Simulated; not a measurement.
# BP: why a crystal expands when it is heated

BP (space group F4̄3m, No. 216). Phonons at six volumes (PBE+D3(BJ), Quantum ESPRESSO) give the vibrational free energy that is added to the static energy. Triangles mark the minima; the curves are shifted so that they don't overlap.

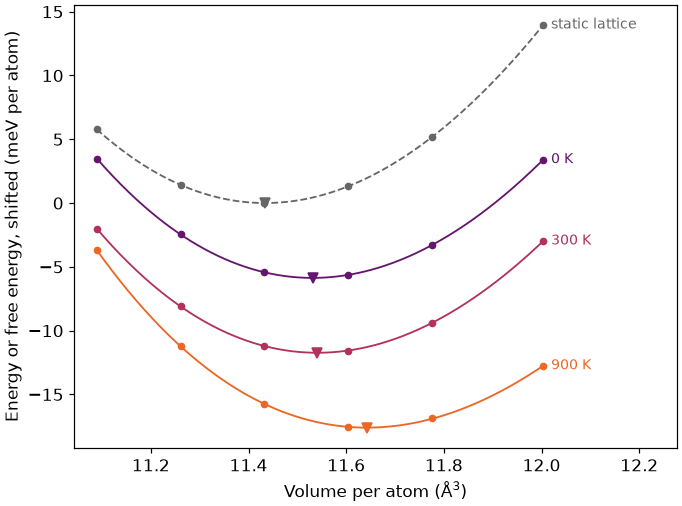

Zero-point vibrations alone move the best volume from 11.43 to 11.53 Å³ per atom, by 0.86 %. At 900 K the minimum lies at 11.64 Å³, 1.0 % above that at 0 K. Where phonons soften on expansion, a larger volume gains entropy, and with temperature that outweighs the elastic cost.

Values given without a source come from calculations.

Wall times in the study that this comes from, which may hold more runs than are used here (PBE+D3(BJ), BP, cutoff 40 Ry), on shared hosts:

| program | run | atoms | k-mesh | supercell | hardware | runs | wall time |
| --- | --- | --- | --- | --- | --- | --- | --- |
| Quantum ESPRESSO's pw.x | SCF | 2 | 6×6×6 | – | 8 MPI ranks of Arm Neoverse V2 | 1 | 1.2 s |
| Quantum ESPRESSO's pw.x | cell relaxation | 2 | 10×10×10 | – | 8 MPI ranks of Arm Neoverse V2 | 1 | 3.8 s |
| Quantum ESPRESSO's pw.x | SCF | 2 | 12×12×12 | – | 8 MPI ranks of Arm Neoverse V2 | 6 | 1.7 to 1.8 s each |
| Quantum ESPRESSO's d3hess.x | Hessian of the dispersion term | 2 | 12×12×12 | – | 1 thread of Arm Neoverse V2 | 6 | 1.9 to 2.1 s each |
| Quantum ESPRESSO's ph.x | phonons by linear response | 2 | 12×12×12 | – | 8 MPI ranks of Arm Neoverse V2 | 6 | 14 to 15 s each |
| Quantum ESPRESSO's pw.x | SCF | 54 in the unit cell | 3×3×3 | 3×3×3 | 4 MPI ranks of Arm Neoverse V2 | 7 | 8.3 to 12 min each |

Each time is that of one step. Some steps read the files of earlier runs, which need not all be listed here.

[This study's Quantum ESPRESSO runs used version 7.5.]
